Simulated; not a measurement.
# PtS2 (P-3m1): pressure against volume, fitted and tested on a withheld row

System: PtS2 (P-3m1), 2 S and 1 Pt in the cell. From the study “Phonons of PtS2 (P-3m1) against volume”.

Method: DFT PBEsol+D3(BJ), scalar-relativistic, plane waves, PAW; PAW set soft_1. Settings shared by all rows: cutoff 420 eV. Spin-orbit coupling is left out, which can matter for the heavy elements here. The PAW files were made for PBE; the program adapts parts of them to the functional of the run, but their partial waves stay those of PBE, an approximation that was not tested in this session. Only the zone centre was solved, so an instability at another wavevector cannot show here.

Each row is one cell with its response, relaxed at fixed volume as far as symmetry leaves anything free; energies are extrapolated to zero smearing, and E0 is that at rest; shape and atoms are relaxed in each cell where symmetry leaves them free; all runs use 15×15×12 k points and Methfessel-Paxton smearing of 0.2 eV.

Computed values, one withheld:

```
volume (Å³/atom)  pressure (GPa)
          14.428               ?
          14.749            9.21
           15.07            6.27
           15.39            3.79
          15.711            1.70
          15.871            0.80
          16.031            0.00
          16.352           -1.34
          16.673           -2.32
          16.993           -2.99
```

What pressure should the row at volume = 14.428 Å³/atom hold? Fit a suitable law to the other rows.

**Law.** The bulk modulus is B = −dP/d ln V, and it changes with volume, so the pressure is fitted as a parabola in u = ln(V/15.871). In symbols, P = c0 + c1 u + c2 u², with pressure in GPa.

**Fit.** Least squares on 9 rows gives c0 = 0.80232, c1 = -84.0376 and c2 = 417.724.

```
volume (Å³/atom)          u  computed     fit  computed − fit
          14.749  -0.073318      9.21   9.209           0.001
           15.07  -0.051788      6.27   6.275          -0.005
           15.39  -0.030776      3.79   3.784           0.006
          15.711  -0.010132      1.70   1.697           0.003
          15.871          0      0.80   0.802          -0.002
          16.031   0.010031      0.00   0.001          -0.001
          16.352   0.029857     -1.34  -1.334          -0.006
          16.673   0.049297     -2.32  -2.325           0.005
          16.993   0.068308     -2.99  -2.989          -0.001
```

At V = 15.871, where u = 0, the slope gives B = −dP/d ln V = 84 GPa. The fit crosses zero pressure at u = 0.01, V = 16.03 Å³/atom.

**Prediction.** At volume = 14.428 Å³/atom, u = -0.095323, so the law predicts 12.609 GPa. The computed value is 12.63 GPa, 0.021 above the prediction (0.2 % of it). The row lies beyond the fitted rows, so this is an extrapolation. The miss is 5.5 times the rms residual of the fit, 0.004.

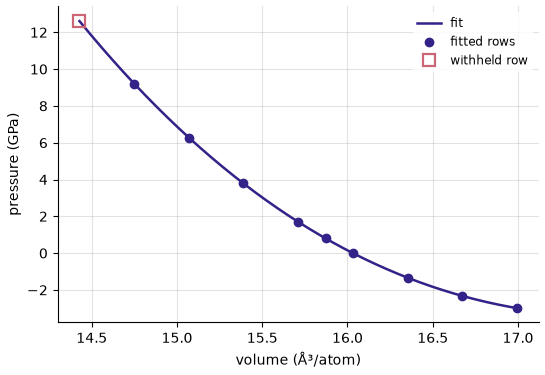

The rows, the fitted law and the withheld row.

Wall times in the study that this comes from, which may hold more runs than are used here (PBEsol+D3(BJ), PtS2, 3 atoms, cutoff 420 eV), all on 4 threads of Intel Xeon Platinum 8581C at 2.10GHz (Emerald Rapids), shared host:

| run | k-mesh | runs | wall time |
| --- | --- | --- | --- |
| cell relaxation | 6×6×4 | 1 | 1.9 s |
| cell relaxation | 15×15×10 | 1 | 9.4 s |
| cell relaxation | 15×15×12 | 10 | 7.8 to 14 s each |
| DFPT phonons | 15×15×12 | 10 | 35 to 44 s each |

[Logs are printed without paths, hosts, clocks, repeated set-up lines and the standing remarks that a program may print on its own settings, such as how far it seeks lower states.]

[Hosts, paths, dates, database ids (printed as entryN), source tags and the programs' standing remarks are cut or masked in the printed files.]
